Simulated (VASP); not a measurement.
## Ni2SeS: energy above the fitted minimum against volume, fitted and tested on a withheld row

System: Ni2SeS, 1 Se, 2 Ni and 1 S in the cell, space group P-4m2. It takes the structure of a Materials Project entry for Mg2SeS (space group 115 there), with some of its atoms replaced by other elements, volume scaled by an estimate. From the study “Ni2SeS: structure and properties in VASP”.

Method: AM05, spin-polarised from a ferromagnetic start; plane waves and PAW (Se, Ni, S); invented cell; Birch-Murnaghan fit, AM05; plane waves and PAW; invented cell (VASP 6.6.1). Spin-orbit coupling is left out; it would split some degenerate bands. The k-sampling is coarse for a metal, so the Fermi level, moments, pressures and the shape of the cell carry errors. Only the typed magnetic starts were tried, so the magnetic ground state may differ and with it the other results. All values are for a static lattice at zero temperature.

Results; the value marked ? is withheld:

| volume (Å³/atom) | energy above the fitted minimum (eV/atom) |
| --- | --- |
| 15.527 | 0.02458 |
| 15.858 | 0.01077 |
| 16.188 | ? |
| 16.519 | 0.00001 |
| 16.849 | 0.00184 |
| 17.179 | 0.00779 |
| 17.51 | 0.01737 |

What energy above the fitted minimum should the row at volume = 16.188 Å³/atom hold? Fit a suitable law to the other rows.

**Law.** Energy against volume follows the Birch–Murnaghan form, which is a polynomial in the Eulerian strain: third order, a cubic in t = (V/16.519)^(−2/3) − 1. In symbols, E = c0 + c1 t + c2 t² + c3 t³, with energy above the fitted minimum in eV/atom.

**Fit.** Least squares on 6 rows gives c0 = 1.7469e-5, c1 = 0.0285963, c2 = 12.919 and c3 = 5.4379.

| volume (Å³/atom) | t | computed | fit | computed − fit |
| --- | --- | --- | --- | --- |
| 15.527 | 0.042151 | 0.02458 | 0.024584 | -0.000004 |
| 15.858 | 0.027599 | 0.01077 | 0.010761 | 0.000009 |
| 16.519 | 0 | 0.00001 | 0.000017 | -0.000007 |
| 16.849 | -0.0131 | 0.00184 | 0.001848 | -0.000008 |
| 17.179 | -0.02578 | 0.00779 | 0.007773 | 0.000017 |
| 17.51 | -0.038096 | 0.01737 | 0.017377 | -0.000007 |

The slope vanishes at t = -0.001108, so the minimum lies at V = 16.519 × (1 + t)^(−3/2) = 16.55 Å³/atom. There B = V d²E/dV² = (4/9)(1 + t)² (d²E/dt²) / V = 111 GPa.

**Prediction.** At volume = 16.188 Å³/atom, t = 0.013585, so the law predicts 0.002804 eV/atom. The computed value is 0.00281 eV/atom, within one unit of its last digit of the prediction. The row lies between fitted rows, so this is an interpolation. The miss is of the size of the rounding of the printed values.

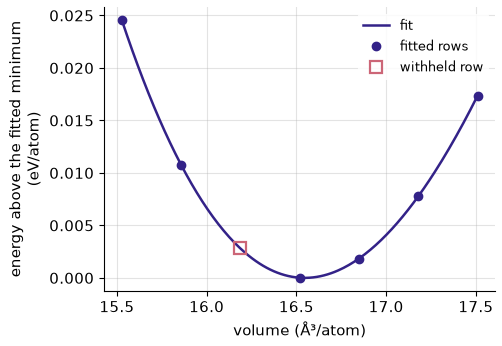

The rows, the fitted law and the withheld row.

Measured cost of this study's runs, whether or not they are used above (VASP, AM05, spin-polarised, Ni2SeS, 4 atoms, cutoff 400 eV), all on 2 MPI ranks of AMD EPYC 7R43 (Zen 3), shared host:

| run | k-mesh | runs | wall time |
| --- | --- | --- | --- |
| cell relaxation | 5×5×3 | 1 | 89 s |
| cell relaxation | 6×6×5 | 1 | 2.8 min |
| SCF | 6×6×5 | 8 | 36 to 58 s each |
| SCF and bands | 6×6×5 | 1 | 2.3 min |
| SCF and DOS | 9×9×7 | 1 | 82 s |

[Hosts, paths, dates, database ids (printed as entryN), source tags and the programs' standing remarks are cut or masked in the printed files.]

[A measured line is paired with the nearest computed mode of its activity, which favours agreement.]

[In band tables of VASP the shares of atoms and orbitals are scaled to a sum of 1 inside the atoms' spheres.]
